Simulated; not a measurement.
## Geometry relaxation, with input and output: TaW$_{23}$N$_{32}$ (part 1 of 3)

TaW$_{23}$N$_{32}$ (defect cell, 56 atoms in the cell), computed with DFT PBE, scalar-relativistic, plane waves, PAW, spin-polarised.

The structure derives from an entry of the Crystallography Open Database.

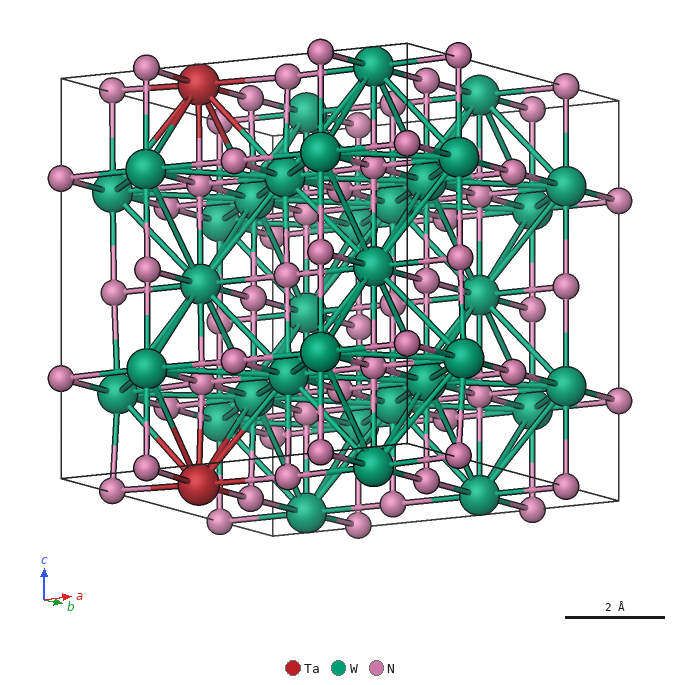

Figure 1. The starting structure (ball-and-stick view of the cell of the calculation, seen at an oblique angle). An atom can appear more than once, as a periodic image.

### Input
```yaml
crystal:
  lattice:
    - [8.244, 0.0, 0.0]
    - [0.0, 8.244, 0.0]
    - [0.0, 0.0, 8.244]
  atoms:
    - { symbol: Ta, position: [0.2462049891, 0.2476399219, -0.001070079], spin: 0.5 }
    - { symbol: W, position: [0.25, 0.25, 0.5] }
    - { symbol: W, position: [0.25, 0.75, 0.0] }
    - { symbol: W, position: [0.25, 0.75, 0.5] }
    - { symbol: W, position: [0.75, 0.25, 0.0] }
    - { symbol: W, position: [0.75, 0.25, 0.5] }
    - { symbol: W, position: [0.75, 0.75, 0.0] }
    - { symbol: W, position: [0.75, 0.75, 0.5] }
    - { symbol: W, position: [0.0066081183, 0.2571956465, 0.2484773813] }
    - { symbol: W, position: [-0.0061316911, 0.2535318464, 0.7521047719] }
    - { symbol: W, position: [0.0, 0.75, 0.25] }
    - { symbol: W, position: [0.0, 0.75, 0.75] }
    - { symbol: W, position: [0.5071622527, 0.2447108231, 0.2489593876] }
    - { symbol: W, position: [0.4939577835, 0.2502554371, 0.746090766] }
    - { symbol: W, position: [0.5, 0.75, 0.25] }
    - { symbol: W, position: [0.5, 0.75, 0.75] }
    - { symbol: W, position: [0.2477297315, 0.000488812, 0.2530763089] }
    - { symbol: W, position: [0.2448413921, 0.0002987343, 0.7514762889] }
    - { symbol: W, position: [0.2499994645, 0.5027536593, 0.2549332628] }
    - { symbol: W, position: [0.2533592227, 0.4989443208, 0.748316604] }
    - { symbol: W, position: [0.75, 0.0, 0.25] }
    - { symbol: W, position: [0.75, 0.0, 0.75] }
    - { symbol: W, position: [0.75, 0.5, 0.25] }
    - { symbol: W, position: [0.75, 0.5, 0.75] }
    - { symbol: "N", position: [0.2532164967, 0.2511353886, 0.2541344984], spin: 0.5 }
    - { symbol: "N", position: [0.244711798, 0.2537986805, 0.7504073243], spin: 0.5 }
    - { symbol: "N", position: [0.25, 0.75, 0.25] }
    - { symbol: "N", position: [0.25, 0.75, 0.75] }
    - { symbol: "N", position: [0.75, 0.25, 0.25] }
    - { symbol: "N", position: [0.75, 0.25, 0.75] }
    - { symbol: "N", position: [0.75, 0.75, 0.25] }
    - { symbol: "N", position: [0.75, 0.75, 0.75] }
    - { symbol: "N", position: [0.2488365322, -0.00341004, 0.004320331], spin: 0.5 }
    - { symbol: "N", position: [0.25, 0.0, 0.5] }
    - { symbol: "N", position: [0.2451622036, 0.4943236565, -0.0004984887], spin: 0.5 }
    - { symbol: "N", position: [0.25, 0.5, 0.5] }
    - { symbol: "N", position: [0.75, 0.0, 0.0] }
    - { symbol: "N", position: [0.75, 0.0, 0.5] }
    - { symbol: "N", position: [0.75, 0.5, 0.0] }
    - { symbol: "N", position: [0.75, 0.5, 0.5] }
    - { symbol: "N", position: [-0.0058881377, 0.2517982079, 0.0062487789], spin: 0.5 }
    - { symbol: "N", position: [0.0, 0.25, 0.5] }
    - { symbol: "N", position: [0.0, 0.75, 0.0] }
    - { symbol: "N", position: [0.0, 0.75, 0.5] }
    - { symbol: "N", position: [0.5025416043, 0.250079493, -0.0039643629], spin: 0.5 }
    - { symbol: "N", position: [0.5, 0.25, 0.5] }
    - { symbol: "N", position: [0.5, 0.75, 0.0] }
    - { symbol: "N", position: [0.5, 0.75, 0.5] }
    - { symbol: "N", position: [0.0, 0.0, 0.25] }
    - { symbol: "N", position: [0.0, 0.0, 0.75] }
    - { symbol: "N", position: [0.0, 0.5, 0.25] }
    - { symbol: "N", position: [0.0, 0.5, 0.75] }
    - { symbol: "N", position: [0.5, 0.0, 0.25] }
    - { symbol: "N", position: [0.5, 0.0, 0.75] }
    - { symbol: "N", position: [0.5, 0.5, 0.25] }
    - { symbol: "N", position: [0.5, 0.5, 0.75] }
magnetization:
  spin_polarized: true
basis:
  ecutwfc: 420
  fft_grid_basis: typed
kpoints:
  mp_grid: { grid: [2, 2, 2] }
hamiltonian:
  xc: pbe
  pseudopotentials: { kind: paw }
scf:
  occupations: { method: gaussian, width: 0.05 }
output:
  forces: true
  stress: false
  eigenvalues: false
  bader: false
  write_density: false
  volumetric_format: npy
  populations: true
relax:
  adjacent_minimum: "off"
  max_steps: 30
  f_tol: 0.05
```

Run on 8 threads of Arm Neoverse V2, 24 GiB of memory available, shared host.

Launched with:
```bash
dft run input.yaml --threads 8 --pin off --max-ram 16384MiB --backend cpu --events-out ev --progress --plain --runs-dir out
```

### What the program printed
```
settings of this run that can trade accuracy for cost: output.eigenvalues: false. Do not mix this run's numbers with those of runs without the same settings; the input reference describes each key
Engine: dft, aarch64-unknown-linux-gnu
Pseudopotentials: kind: paw
Pseudopotential: Ta, paw, valence charge 13, recommended cutoff 420 eV (normal), Ta.paw
Pseudopotential: W, paw, valence charge 14, recommended cutoff 420 eV (normal), W.paw
Pseudopotential: N, paw, valence charge 5, recommended cutoff 420 eV (normal), N.paw
Functional definition: PBE
  parameter kappa = 0.804
  parameter beta = 0.06672455060314922
  exchange = pbe_x(kappa = kappa, mu = beta*pi^2/3)
  correlation = pbe_c(beta = beta)
Crystal: 56 atoms, lattice volume = 560.291 Å³
Basis set: ecut = 420 eV, 11019 PW (Γ), exchange–correlation on 120×120×120 points (8 copies of the dense FFT grid, shifted against one another)
Bands: 306, of which v1, the nominal top of the filled ones, is band 248 counted from 1 (247 counted from 0)
Symmetry: 1 space group operations
Space group: P1 (ITA 1), of the structure as read, at distance tolerance 8.2e-5 Å
Magnetic group: BNS 1.1 (UNI 1), of the structure as read, at distance tolerance 8.2e-5 Å
k-points: 8
Non-local potential: Ta, projectors of the file, l = 0: 3, l = 1: 2, l = 2: 2, l = 3: 1
Non-local potential: W, projectors of the file, l = 0: 3, l = 1: 2, l = 2: 2, l = 3: 1
Non-local potential: N, projectors of the file, l = 0: 2, l = 1: 2, l = 2: 1
PAW form: soft (Blöchl's): semilocal exchange-correlation on the pseudo side does not see the compensation charge
PAW one-centre angular grid: Ta, 590 points (default); XC on 64 Gauss nodes
PAW one-centre angular grid: W, 590 points (default); XC on 64 Gauss nodes
PAW one-centre angular grid: N, 110 points (default); XC on 64 Gauss nodes
Initial density: superposition of atomic densities (chi_scale 0.1, normalization cell, long waves kept (reshape's long-wave potential 0.44 eV rms))
Starting moments: Σ|m| = 3.5 μB on 7 of 56 sites
Initial wavefunctions: pseudopotential atomic-orbital guess
Functional: x = pbe(κ = 0.804, μ = 0.2195149727645171), c = pbe(β = 0.06672455060314922)
SCF iter   1: F=—  HF=-261082.465386 eV  |F-HF|=—  |Δ(HF+E_count)|=         —  Δρ=9.32e-2 (↑8.88e-2 ↓9.32e-2)  dr2=2.94e2  dr2_m=4.37e-1  M=1.117 μB ∫|m|=1.353 μB  β_m=0.30  ethr=3.10e-3  ⟨swp⟩=6.9  Hψ=18326  notcnv=0  defer=197
Mixer restart at iter 1: flushing history
preconditioner: auto → Kerker (q_TF=auto, 2.673 Å⁻¹)  [metal: Δε(μ)=0.017 eV  Ē_g=11.030 eV  σ=0.050 eV  W_gap=0.19  n_scr=178 (ndim 8)  ℏωp=27.3 eV  f_vac=0.000  D(μ)=36.27/eV (n_scr^D=388)]
spin=Collinear: Kerker preconditioning applied to the charge; magnetization (m = ρ↑ − ρ↓) channel mixes plain (no charge-response kernel on spin).
SCF iter   2: F=—  HF=-261064.265213 eV  |F-HF|=—  |Δ(HF+E_count)|=    1.82e1  Δρ=4.93e-2 (↑4.38e-2 ↓4.93e-2)  dr2=9.65e1  dr2_m=2.63e-1  M=1.002 μB ∫|m|=1.269 μB  β_m=0.44  ethr=3.10e-3  ⟨swp⟩=3.0  Hψ=8445  notcnv=0  defer=700
SCF iter   3: F=—  HF=-261070.187871 eV  |F-HF|=—  |Δ(HF+E_count)|=    5.92e0  Δρ=1.99e-2 (↑1.63e-2 ↓1.99e-2)  dr2=2.32e1  dr2_m=7.43e-2  M=0.942 μB ∫|m|=1.002 μB  β_m=0.69  ethr=3.10e-3  ⟨swp⟩=3.8  Hψ=8678  notcnv=0  defer=668
SCF iter   4: F=—  HF=-261069.355473 eV  |F-HF|=—  |Δ(HF+E_count)|=   8.32e-1  Δρ=9.55e-3 (↑9.55e-3 ↓8.79e-3)  dr2=2.56e0  dr2_m=1.19e-2  M=0.419 μB ∫|m|=0.446 μB  β_m=0.67  ethr=3.10e-3  ⟨swp⟩=2.9  Hψ=7255  notcnv=0  defer=661
SCF iter   5: F=—  HF=-261069.423254 eV  |F-HF|=—  |Δ(HF+E_count)|=   6.78e-2  Δρ=4.48e-3 (↑4.48e-3 ↓3.97e-3)  dr2=7.46e-1  dr2_m=1.76e-3  M=0.334 μB ∫|m|=0.349 μB  β_m=0.77  ethr=5.17e-4  ⟨swp⟩=2.7  Hψ=7270  notcnv=0  defer=655
SCF iter   6: F=—  HF=-261069.795192 eV  |F-HF|=—  |Δ(HF+E_count)|=   3.72e-1  Δρ=2.67e-3 (↑2.67e-3 ↓2.41e-3)  dr2=3.75e-1  dr2_m=5.57e-4  M=0.208 μB ∫|m|=0.217 μB  β_m=0.76  ethr=1.51e-4  ⟨swp⟩=2.1  Hψ=8837  notcnv=0  defer=655
SCF iter   7: F=—  HF=-261069.786342 eV  |F-HF|=—  |Δ(HF+E_count)|=         —  Δρ=1.17e-3 (↑1.16e-3 ↓1.17e-3)  dr2=9.54e-2  dr2_m=2.02e-4  M=0.132 μB ∫|m|=0.140 μB  β_m=0.76  ethr=7.57e-5  ⟨swp⟩=2.4  Hψ=6900  notcnv=0  defer=648
Mixer restart at iter 7: flushing history
SCF iter   8: F=—  HF=-261069.790960 eV  |F-HF|=—  |Δ(HF+E_count)|=   4.62e-3  Δρ=9.08e-4 (↑9.08e-4 ↓8.78e-4)  dr2=7.62e-2  dr2_m=5.62e-5  M=0.102 μB ∫|m|=0.107 μB  β_m=0.70  ethr=1.93e-5  ⟨swp⟩=2.2  Hψ=6295  notcnv=0  defer=644
SCF iter   9: F=—  HF=-261069.789445 eV  |F-HF|=—  |Δ(HF+E_count)|=   1.51e-3  Δρ=4.51e-4 (↑4.23e-4 ↓4.51e-4)  dr2=2.26e-2  dr2_m=3.15e-5  M=0.086 μB ∫|m|=0.090 μB  β_m=0.85  ethr=1.54e-5  ⟨swp⟩=1.2  Hψ=4913  notcnv=0  defer=644
SCF iter  10: F=—  HF=-261069.799400 eV  |F-HF|=—  |Δ(HF+E_count)|=   9.95e-3  Δρ=3.93e-4 (↑3.93e-4 ↓3.88e-4)  dr2=7.42e-3  dr2_m=9.62e-6  M=0.052 μB ∫|m|=0.054 μB  β_m=0.72  ethr=4.56e-6  ⟨swp⟩=2.0  Hψ=6560  notcnv=0  defer=644
SCF iter  11: F=—  HF=-261069.798827 eV  |F-HF|=—  |Δ(HF+E_count)|=   5.73e-4  Δρ=1.28e-4 (↑1.13e-4 ↓1.28e-4)  dr2=7.62e-4  dr2_m=2.04e-6  M=0.025 μB ∫|m|=0.027 μB  β_m=0.69  ethr=1.50e-6  ⟨swp⟩=2.0  Hψ=6755  notcnv=0  defer=644
SCF iter  12: F=—  HF=-261069.799146 eV  |F-HF|=—  |Δ(HF+E_count)|=   3.18e-4  Δρ=7.57e-5 (↑6.69e-5 ↓7.57e-5)  dr2=3.46e-4  dr2_m=1.11e-6  M=0.016 μB ∫|m|=0.018 μB  β_m=0.84  ethr=1.54e-7  ⟨swp⟩=2.1  Hψ=7013  notcnv=0  defer=644
SCF iter  13: F=—  HF=-261069.799248 eV  |F-HF|=—  |Δ(HF+E_count)|=   1.03e-4  Δρ=4.93e-5 (↑4.42e-5 ↓4.93e-5)  dr2=1.22e-4  dr2_m=3.81e-7  M=0.011 μB ∫|m|=0.012 μB  β_m=0.79  ethr=7.00e-8  ⟨swp⟩=2.0  Hψ=8491  notcnv=0  defer=644
SCF iter  14: F=-261069.799222 eV  HF=-261069.799252 eV  |F-HF|=2.91e-5  |Δ(HF+E_count)|=   3.19e-6  Δρ=2.83e-5 (↑2.83e-5 ↓2.51e-5)  dr2=3.86e-5  dr2_m=1.37e-7  M=0.007 μB ∫|m|=0.008 μB  ethr=1.26e-8  ⟨swp⟩=2.4  Hψ=16034  notcnv=0
WARN: the starting moments were not kept: the SCF closed with an absolute magnetisation of 7.5e-3 μB, where they sum to 3.5 μB in size (7 sites). That is at most 0.1 of that sum. Measured as dr2_m measures the in/out step, that magnetisation stands 9.3e-7 eV from none, at or under the dr2_threshold of 6.3e-5 eV: it is no larger than a step whose dr2_m would equal this threshold. The system may hold no moment; this SCF shows only that its start led to no more than that. To try another start: raise the starting moments (crystal.atoms[].spin, magnetization.per_species, magnetization.initial_magnetization, or on a non-collinear deck that types none of these the spinor_matrix: blocks that start its atoms; where the total moment is fixed, keep their sum and leave initial_magnetization as it is; typed ones take the place of any that the run laid by itself, positive ones on a crystal's lanthanoids without a Hubbard term where scf.initial_density.shell_occupations: [] is typed) or, if the notice of its spin-set hold's release reads "site moments contracting" or "site moments show no strong build", lengthen the hold (scf.mixing.spin_hold: { on: { confirm: 4 } }). Each may lead to a state that holds a moment. A second SCF, from the converged charge density, with the starting moments and any scf.initial_density.shell_occupations laid on it anew, would have followed, and was not run: the deck does not ask for one (magnetization.retry_lost_moments is false, the default). To let it run, set magnetization.retry_lost_moments: true and run the deck again, where that key's refused combinations let it; where memory then withholds it, that run's warning says so.
SCF 1 converged in 14 iterations: F = -261069.799222 eV  dr2 = 3.86e-5
  greatest PAW one-centre occupation: 1.000 electrons in one spin orbital (limit 2), on the W atom at site 15 (counted from 0), in its partial waves of l = 0
relax step   1: F+E_penalty+E_count = -261069.79922242 eV  Δ(F+E_penalty+E_count) = +0.000e0 eV  max|allowed force component| = 1.144e0 eV/Å  Δτ_max = 0.0000 Å  (14 SCF iters, dr2 threshold 6.25e-5 eV, accepted)
Initial density: handed on by an earlier stage of this run
Starting moments: Σ|m| = 3.5 μB on 7 of 56 sites; this step starts from the density that it was given
Initial wavefunctions: those handed on with the density
iter 1 solved again at ethr=2.44e-4 eV; its pass at ethr=3.10e-3 eV (dr2=1.21e0 eV) is discarded
SCF iter   1: F=—  HF=-261071.241529 eV  |F-HF|=—  |Δ(HF+E_count)|=         —  Δρ=5.51e-3 (↑5.20e-3 ↓5.51e-3)  dr2=1.23e0  dr2_m=3.52e-3  M=0.007 μB ∫|m|=0.039 μB  β_m=0.30  ethr=2.44e-4  ⟨swp⟩=1.9  Hψ=15726  notcnv=0  defer=649
preconditioner: auto → Kerker (q_TF=auto, 2.673 Å⁻¹)  [metal: Δε(μ)=0.019 eV  Ē_g=9.765 eV  σ=0.050 eV  W_gap=0.21  n_scr=178 (ndim 8)  ℏωp=27.3 eV  f_vac=0.016  D(μ)=28.39/eV (n_scr^D=250)]
spin=Collinear: Kerker preconditioning applied to the charge; magnetization (m = ρ↑ − ρ↓) channel mixes plain (no charge-response kernel on spin).
SCF iter   2: F=—  HF=-261071.178100 eV  |F-HF|=—  |Δ(HF+E_count)|=   6.34e-2  Δρ=3.72e-3 (↑3.47e-3 ↓3.72e-3)  dr2=3.22e-1  dr2_m=1.98e-3  M=0.007 μB ∫|m|=0.030 μB  β_m=0.50  ethr=2.44e-4  ⟨swp⟩=1.1  Hψ=4897  notcnv=0  defer=658
SCF iter   3: F=—  HF=-261071.143468 eV  |F-HF|=—  |Δ(HF+E_count)|=   3.46e-2  Δρ=1.44e-3 (↑1.37e-3 ↓1.44e-3)  dr2=4.99e-2  dr2_m=2.89e-4  M=0.005 μB ∫|m|=0.014 μB  β_m=0.62  ethr=6.51e-5  ⟨swp⟩=2.0  Hψ=5656  notcnv=0  defer=672
SCF iter   4: F=—  HF=-261071.136202 eV  |F-HF|=—  |Δ(HF+E_count)|=   7.27e-3  Δρ=3.59e-4 (↑3.59e-4 ↓3.53e-4)  dr2=6.33e-3  dr2_m=1.68e-6  M=0.004 μB ∫|m|=0.005 μB  β_m=0.63  ethr=1.01e-5  ⟨swp⟩=2.0  Hψ=7056  notcnv=0  defer=672
SCF iter   5: F=—  HF=-261071.135915 eV  |F-HF|=—  |Δ(HF+E_count)|=   2.88e-4  Δρ=1.91e-4 (↑1.89e-4 ↓1.91e-4)  dr2=1.32e-3  dr2_m=1.33e-6  M=0.003 μB ∫|m|=0.004 μB  β_m=0.77  ethr=1.28e-6  ⟨swp⟩=2.1  Hψ=6834  notcnv=0  defer=672
SCF iter   6: F=—  HF=-261071.135957 eV  |F-HF|=—  |Δ(HF+E_count)|=   4.22e-5  Δρ=1.11e-4 (↑1.11e-4 ↓1.11e-4)  dr2=8.17e-4  dr2_m=1.59e-7  M=0.002 μB ∫|m|=0.002 μB  β_m=0.68  ethr=2.66e-7  ⟨swp⟩=2.1  Hψ=6487  notcnv=0  defer=672
SCF iter   7: F=—  HF=-261071.135931 eV  |F-HF|=—  |Δ(HF+E_count)|=   2.63e-5  Δρ=3.14e-5 (↑3.14e-5 ↓3.11e-5)  dr2=5.59e-5  dr2_m=3.32e-8  M=0.001 μB ∫|m|=0.002 μB  β_m=0.84  ethr=1.65e-7  ⟨swp⟩=1.4  Hψ=4921  notcnv=0  defer=672
SCF iter   8: F=-261071.135904 eV  HF=-261071.135960 eV  |F-HF|=5.58e-5  |Δ(HF+E_count)|=   2.90e-5  Δρ=2.93e-5 (↑2.93e-5 ↓2.93e-5)  dr2=6.57e-5  dr2_m=4.15e-9  M=0.001 μB ∫|m|=0.001 μB  ethr=1.13e-8  ⟨swp⟩=2.0  Hψ=15021  notcnv=0
the starting moments were not kept: the SCF closed with an absolute magnetisation of 9.7e-4 μB, where they sum to 3.5 μB in size (7 sites). That is at most 0.1 of that sum. Measured as dr2_m measures the in/out step, that magnetisation stands 1.5e-8 eV from none, at or under the dr2_threshold of 8.2e-5 eV: it is no larger than a step whose dr2_m would equal this threshold.
SCF 2 converged in 8 iterations: F = -261071.135904 eV  dr2 = 6.57e-5
  greatest PAW one-centre occupation: 1.000 electrons in one spin orbital (limit 2), on the W atom at site 5 (counted from 0), in its partial waves of l = 0
relax step   2: F+E_penalty+E_count = -261071.13590387 eV  Δ(F+E_penalty+E_count) = -1.337e0 eV  max|allowed force component| = 1.875e0 eV/Å  Δτ_max = 0.0762 Å  (8 SCF iters, dr2 threshold 8.18e-5 eV, accepted)
[... from here on the SCF iterations and repeated set-up lines of each step are left out, up to the last step ...]
SCF 3 converged in 10 iterations: F = -261073.404980 eV  dr2 = 3.53e-5
relax step   3: F+E_penalty+E_count = -261073.40498042 eV  Δ(F+E_penalty+E_count) = -2.269e0 eV  max|allowed force component| = 1.823e0 eV/Å  Δτ_max = 0.1087 Å  (10 SCF iters, dr2 threshold 1.00e-4 eV, accepted)
SCF 4 converged in 11 iterations: F = -261074.179908 eV  dr2 = 4.13e-5
```

Cost: the run behind this (56 atoms in its input) took 9.7 min of wall time on 8 threads of Arm Neoverse V2. The machine was shared, so the time is rough. The program was a development build.
